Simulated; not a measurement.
# Run report: Ti₃Al, single-point calculation

The run: single-point calculation of Ti₃Al (P6₃/mmc, 8 atoms in the cell). Method and program: DFT PBE, scalar-relativistic, plane waves, PAW, no spin polarisation.

The structure derives from an entry of the Crystallography Open Database. It belongs to a series of runs on one base structure; here: structure reported for this formula (P6_3/mmc, No. 194). Figures and captions count atoms from 1; the log counts them from 0 in places.

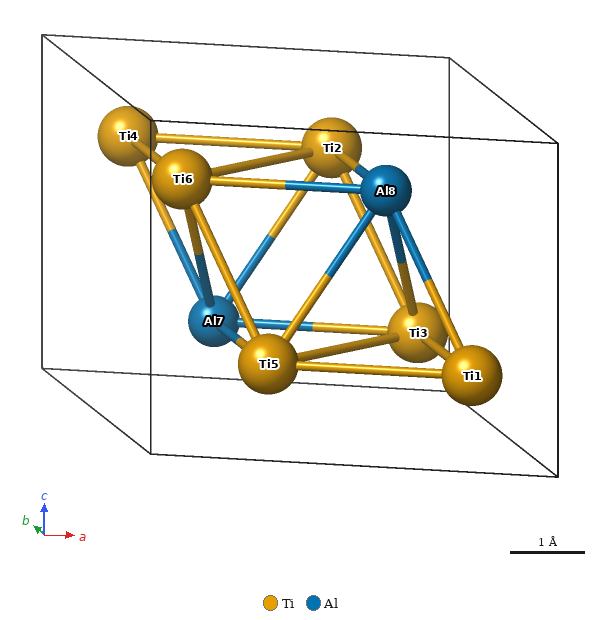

*The structure as given in the input (ball-and-stick view of the cell of the calculation, seen slightly off an axis; atoms are numbered from 1 in the order of the input).*

Near neighbours in the crystal (not all of them lie inside the picture): Ti has 4 Al at 2.86 to 2.88 Å and 8 Ti at 2.86 to 2.88 Å; Al has 12 Ti at 2.86 to 2.88 Å.

## Results in brief

```csv
quantity,value
outcome,converged
space group (tolerance 0.01 Å),P6₃/mmc (194)
electrons treated,78
free energy,−16075.2250 eV
Fermi energy,12.027 eV
gap on the k-point mesh,none (metallic)
pressure,−0.39 GPa
largest force (length of the vector),0.332 eV/Å
hardware,"1 thread of Arm Neoverse V2, 128 GiB of memory available, shared host"
wall time,8.3 s
peak memory,0.41 GiB
```

## Input
```yaml
crystal:
  lattice:
    - [5.7639998149, 0.0, 0.0]
    - [-2.8819999075, 4.9917702671, 0.0]
    - [0.0, 0.0, 4.664]
  atoms:
    - { symbol: Ti, position: [0.8333, 0.1667, 0.25] }
    - { symbol: Ti, position: [0.6666, 0.8333, 0.75] }
    - { symbol: Ti, position: [0.8333, 0.6666, 0.25] }
    - { symbol: Ti, position: [0.1667, 0.8333, 0.75] }
    - { symbol: Ti, position: [0.3334, 0.1667, 0.25] }
    - { symbol: Ti, position: [0.1667, 0.3334, 0.75] }
    - { symbol: Al, position: [0.3333333333, 0.6666666667, 0.25] }
    - { symbol: Al, position: [0.6666666667, 0.3333333333, 0.75] }
basis:
  ecutwfc: 420
kpoints:
  mp_grid: { grid: [6, 6, 4] }
hamiltonian:
  xc: pbe
scf:
  occupations: { method: gaussian, width: 0.1 }
  lower_state_search: "off"
output:
  forces: true
  stress: true
  eigenvalues: true
```

Launch command:
```bash
dft run input.yaml --threads 1 --pin off --max-ram 2560MiB --backend cpu --events-out ev --progress --plain --runs-dir out
```

## Output
```
Engine: dft, aarch64-unknown-linux-gnu
Pseudopotentials: kind: paw
Pseudopotential: Ti, paw, valence charge 12, recommended cutoff 420 eV (normal), Ti.paw
Pseudopotential: Al, paw, valence charge 3, recommended cutoff 420 eV (normal), Al.paw
Functional definition: PBE
  parameter kappa = 0.804
  parameter beta = 0.06672455060314922
  exchange = pbe_x(kappa = kappa, mu = beta*pi^2/3)
  correlation = pbe_c(beta = beta)
Crystal: 8 atoms, lattice volume = 134.195 Å³
Basis set: ecut = 420 eV, 2667 PW (Γ), exchange–correlation on 80×80×64 points (8 copies of the dense FFT grid, shifted against one another)
Bands: 47, of which v1, the nominal top of the filled ones, is band 39 counted from 1 (38 counted from 0)
Symmetry: 24 space group operations
Space group: P63/mmc (ITA 194), of the structure as read, at distance tolerance 5.1e-5 Å
k-points: 21 of 144
Non-local potential: Ti, projectors of the file, l = 0: 3, l = 1: 2, l = 2: 3, l = 3: 1
Non-local potential: Al, projectors of the file, l = 0: 2, l = 1: 2, l = 2: 1
PAW form: soft (Blöchl's): semilocal exchange-correlation on the pseudo side does not see the compensation charge
PAW one-centre angular grid: Ti, 590 points (default); XC on 64 Gauss nodes
PAW one-centre angular grid: Al, 110 points (default); XC on 64 Gauss nodes
Initial density: superposition of atomic densities (neutral atoms: chi_scale 0, normalization atom), corrected by the library's trained network
Initial wavefunctions: pseudopotential atomic-orbital guess
Functional: x = pbe(κ = 0.804, μ = 0.2195149727645171), c = pbe(β = 0.06672455060314922)
SCF iter   1: F=—  HF=-16075.226538 eV  |F-HF|=—  |Δ(HF+E_count)|=         —  Δρ=4.28e-3  dr2=1.55e-2  ethr=1.77e-3  ⟨swp⟩=6.5  Hψ=3962  notcnv=0
preconditioner: auto → Kerker (q_TF=auto, 2.492 Å⁻¹)  [metal: Δε(μ)=0.011 eV  Ē_g=2.944 eV  σ=0.100 eV  W_gap=0.06  n_scr=26 (ndim 8)  ℏωp=17.6 eV  f_vac=0.000  D(μ)=7.53/eV (n_scr^D=70)]
SCF iter   2: F=—  HF=-16075.225627 eV  |F-HF|=—  |Δ(HF+E_count)|=   9.10e-4  Δρ=2.62e-3  dr2=7.77e-3  ethr=1.99e-5  ⟨swp⟩=1.8  Hψ=1261  notcnv=0
SCF iter   3: F=—  HF=-16075.225033 eV  |F-HF|=—  |Δ(HF+E_count)|=   5.94e-4  Δρ=6.65e-4  dr2=6.56e-4  ethr=9.96e-6  ⟨swp⟩=2.0  Hψ=1219  notcnv=0
SCF iter   4: F=—  HF=-16075.224891 eV  |F-HF|=—  |Δ(HF+E_count)|=   1.42e-4  Δρ=1.67e-4  dr2=5.03e-5  ethr=8.40e-7  ⟨swp⟩=2.9  Hψ=1676  notcnv=0
SCF iter   5: F=—  HF=-16075.224961 eV  |F-HF|=—  |Δ(HF+E_count)|=   7.03e-5  Δρ=5.78e-5  dr2=5.84e-6  ethr=6.45e-8  ⟨swp⟩=2.0  Hψ=1216  notcnv=0
SCF iter   6: F=—  HF=-16075.224960 eV  |F-HF|=—  |Δ(HF+E_count)|=   1.52e-6  Δρ=1.28e-5  dr2=2.53e-7  ethr=7.49e-9  ⟨swp⟩=2.0  Hψ=1271  notcnv=0
SCF iter   7: F=-16075.224960 eV  HF=-16075.224960 eV  |F-HF|=4.48e-9  |Δ(HF+E_count)|=   7.92e-8  Δρ=2.82e-6  dr2=9.28e-9  ethr=1.28e-10  ⟨swp⟩=9.2  Hψ=3639  notcnv=0
SCF 1 converged in 7 iterations: F = -16075.224960 eV  dr2 = 9.28e-9
  greatest PAW one-centre occupation: 0.999 electrons in one spin orbital (limit 2), on the Ti atom at site 5 (counted from 0), in its partial waves of l = 0
```

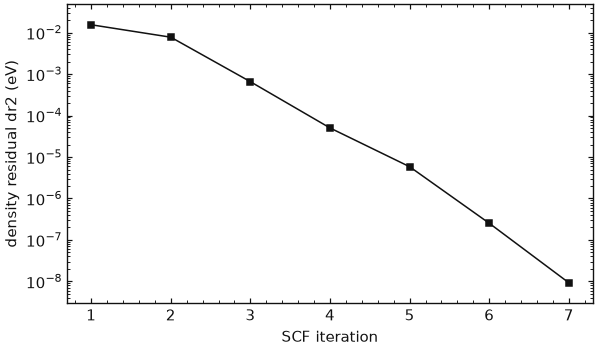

*Convergence of the self-consistent field: density residual dr2 against the SCF iteration.*

The residual falls at every step.

```
SCF converged after 7 iterations
Free energy (F): -16075.224960 eV
Harris-Foulkes:  -16075.224960 eV  (|F-HF|=4.48e-9)
Internal energy: -16075.186678 eV  (E = F + TS)
E sigma→0 (E₀):  -16075.205819 eV
Entropy (-TS):   -0.038282 eV (-4.785 meV/atom)
Fermi energy:    12.026745 eV
--- Per-component energies (eV) ---
  E_band       = -978.758866
  E_kinetic    = 1682.156911
  E_local      = -5668.771473  (includes V_loc(G=0)·N_el)
  E_nonlocal   = 70.602565
  E_hartree    = 2381.215341
  E_xc         = -665.414745
  E_vxc        = -791.056799  (∫ρ·V_xc dr)
  E_paw        = -7221.462598  (= ΣΔE_a)
  E_vpaw       = -1034.121820  (= ΣTr[D̂ρ^β])
  E_aug_tail   = 0.000651  (compensation charges beyond the density's cutoff)
  E_ewald      = -6653.513331
  E_smearing   = -0.038282  (= −TS)
  E_closure    = -0.000000  (closes the sum)
  Σ components = -16075.224960   (vs F -16075.224960, Δ=0.00e0)
--- Forces (eV/Å), atoms counted from 1 ---
  atom   1  Ti    -0.28776950     0.16614380     0.00000000
  atom   2  Ti    -0.28776950    -0.16614380     0.00000000
  atom   3  Ti     0.00000000    -0.33228759     0.00000000
  atom   4  Ti     0.28776950    -0.16614380     0.00000000
  atom   5  Ti     0.28776950     0.16614380     0.00000000
  atom   6  Ti    -0.00000000     0.33228759     0.00000000
  atom   7  Al    -0.00000000    -0.00000000     0.00000000
  atom   8  Al     0.00000000     0.00000000     0.00000000
  max |Σ_I F_I| component: 1.09e-16 eV/Å
--- Stress (GPa, compression-positive) ---
       -0.276178      -0.000000      -0.000000
       -0.000000      -0.276178       0.000000
       -0.000000       0.000000      -0.622421
  P = ⅓ Tr σ = -0.3916 GPa (-3.916 kbar)
--- Band table (eV; the first three rows and the last of 21) ---
  k-point 0: bands = ["-44.5302", "-44.4372", "-44.4372", "-44.4321", "-44.3899", "-44.3899", "-21.0400", "-21.0343", "-20.9054", "-20.8801", "-20.8801", "-20.8421", "-20.8421", "-20.8310", "-20.8310", "-20.6933", "-20.5995", "-20.5995", "-20.5292", "-20.5206", "-20.4702", "-20.4702", "-20.4692", "-20.4692", "4.4650", "7.2241", "9.7069", "9.8695", "9.9291", "9.9291", "10.0899", "10.0899", "10.2146", "10.8489", "10.8489", "11.2013", "11.2013", "11.6899", "11.7077", "11.9849", "12.7934", "12.7997", "12.7997", "12.9942", "12.9942", "14.0668", "14.0668"]
  k-point 1: bands = ["-44.5159", "-44.4465", "-44.4302", "-44.4302", "-44.3968", "-44.3968", "-21.0283", "-21.0232", "-20.9607", "-20.9607", "-20.8902", "-20.8902", "-20.8681", "-20.7159", "-20.7159", "-20.6683", "-20.5931", "-20.5819", "-20.5819", "-20.5462", "-20.4716", "-20.4716", "-20.4705", "-20.4705", "4.9110", "6.9573", "9.3420", "9.3717", "10.1101", "10.1101", "10.1606", "10.1606", "10.3544", "11.0856", "11.0856", "11.1653", "11.1653", "11.6171", "11.8095", "12.6257", "12.7249", "12.7249", "12.9282", "12.9282", "13.1307", "13.7992", "13.9635"]
  k-point 2: bands = ["-44.4813", "-44.4813", "-44.4135", "-44.4135", "-44.4135", "-44.4135", "-21.0178", "-21.0178", "-20.9651", "-20.9651", "-20.9651", "-20.9651", "-20.7405", "-20.7405", "-20.6076", "-20.6076", "-20.6056", "-20.6056", "-20.6056", "-20.6056", "-20.4741", "-20.4741", "-20.4741", "-20.4741", "6.0237", "6.0237", "8.8324", "8.8324", "10.2344", "10.2344", "10.2344", "10.2344", "11.4216", "11.4216", "11.4216", "11.4216", "11.5161", "11.5161", "12.0156", "12.0156", "12.4829", "12.4829", "12.4829", "12.4829", "13.8150", "13.8150", "13.8150"]
  k-point 20: bands = ["-44.4476", "-44.4476", "-44.4474", "-44.4474", "-44.4135", "-44.4135", "-20.9475", "-20.9475", "-20.9094", "-20.9094", "-20.8728", "-20.8728", "-20.7214", "-20.7214", "-20.7120", "-20.7120", "-20.6258", "-20.6258", "-20.6134", "-20.6134", "-20.5552", "-20.5552", "-20.5090", "-20.5090", "6.9042", "6.9042", "8.3838", "8.3838", "9.1682", "9.1682", "10.5151", "10.5151", "11.0552", "11.0552", "11.5899", "11.5899", "11.7655", "11.7655", "11.9764", "11.9764", "12.5859", "12.5859", "12.8873", "12.8873", "12.9944", "12.9944", "13.6817"]
```

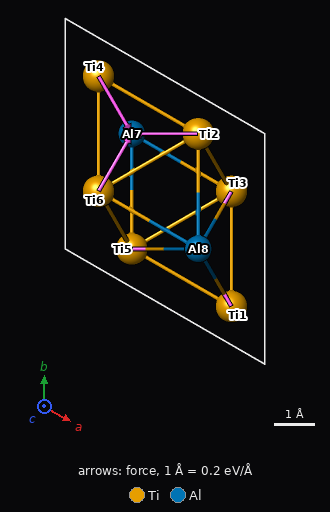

*Forces on the atoms as pink arrows (ball-and-stick view of the cell of the calculation, along the c axis; atoms are numbered from 1 in the order of the input).*

The largest act on all 6 Ti atoms (0.33 eV/Å). The geometry is not a stationary point of this energy.

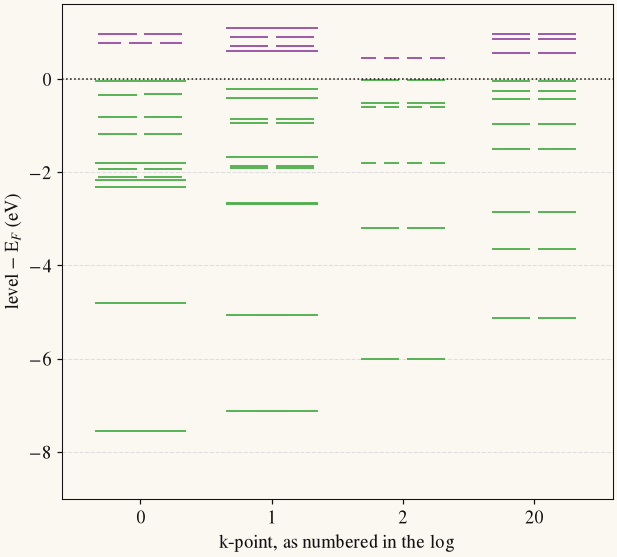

*Kohn–Sham levels near the Fermi level (dotted) at the few k-points that the log prints; levels within 0.02 eV of each other stand side by side.*

The system is metallic on the full mesh.
